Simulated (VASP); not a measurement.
# Bands of InSe along high-symmetry lines by PBEsol and TB-mBJ

InSe, trigonal, space group R3m (No. 160), with a = 3.963 Å and c = 24.166 Å. The same cell and path were run with PBEsol and TB-mBJ in VASP. Each set has its zero at its own valence-band top.

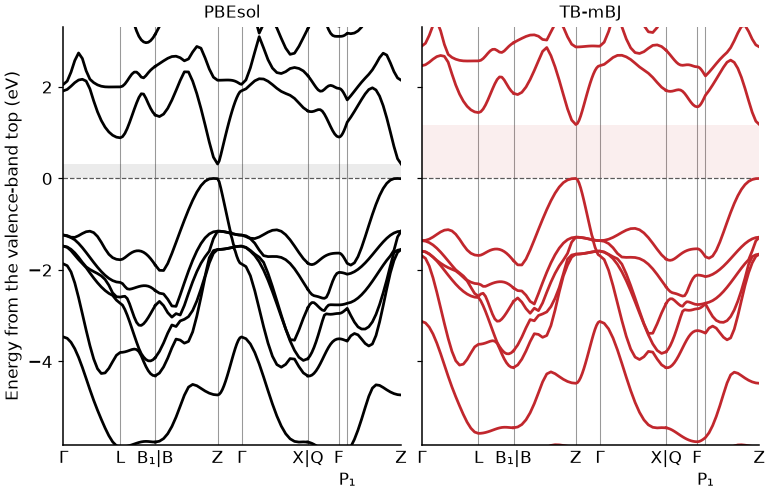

```
functional  gap on the path (eV)  smallest vertical gap (eV)                                    valence top  conduction bottom
    PBEsol                  0.32                        0.32  between Z and B (about 7 % of the way from Z)                  Z
    TB-mBJ                  1.18                        1.18                                              Z                  Z
```

TB-mBJ gives the widest gap on this path, 1.18 eV, and PBEsol the narrowest, 0.32 eV: 0.86 eV apart. The place of a band edge changes with the functional, as the table shows. Spin–orbit coupling is left out; with In in the crystal it would split and shift some of these bands, gaps included.

Values given without a source come from calculations.

Run times and hardware (VASP, SCF and bands, InSe, 4 atoms, k-mesh 6×6×6, cutoff 400 eV), all on 4 MPI ranks of AMD EPYC 7R43 (Zen 3), shared host:

| level | wall time |
| --- | --- |
| PBEsol+D3(BJ) | 1.8 min |
| TB-mBJ | 4.5 min |
